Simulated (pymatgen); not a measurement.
# The Debye–Waller factor in a powder pattern: FeNi₃

FeNi₃ (space group Pmmn, No. 59), a = 4.033 Å, b = 4.969 Å and c = 4.313 Å (computed by DFT). The lines were computed for Cu Kα radiation (1.5418 Å) by kinematic theory, once with the atoms at rest and then with B factors that average 0.92 Å², 1.84 Å² and 3.68 Å². Each pattern is scaled to its strongest line; the right panel compares each line with its height for atoms at rest, relative to the line at the lowest angle.

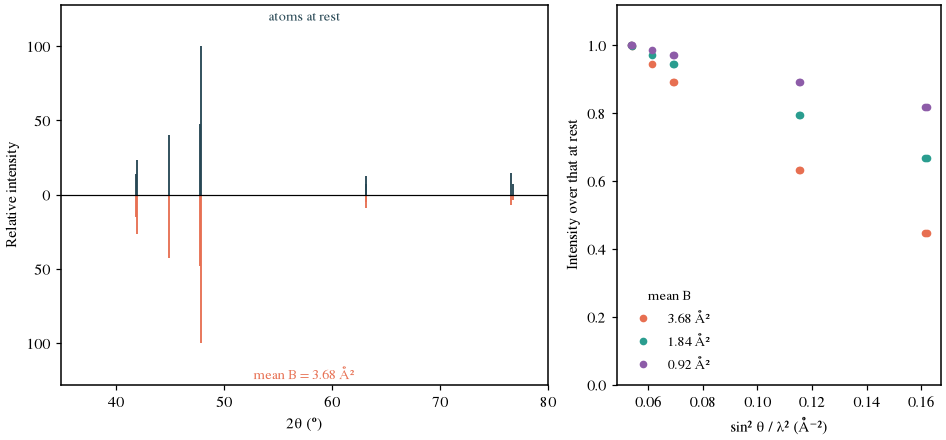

Thermal motion leaves every line where it is and weakens it by exp(−2B sin² θ/λ²), the more the higher the angle. (040) at 76.72°, the line at the highest angle that all runs share, keeps 45 % of its intensity when B averages 3.68 Å², measured against (002) at 41.89°. The formula with that mean B gives 45 %. The run says nothing on whether this crystal structure is the stable one.

Wall times of the underlying runs (pymatgen, X-ray powder pattern, FeNi3): 4 runs, 1.5 to 1.6 s each, on 1 thread of Arm Neoverse V1, shared host.
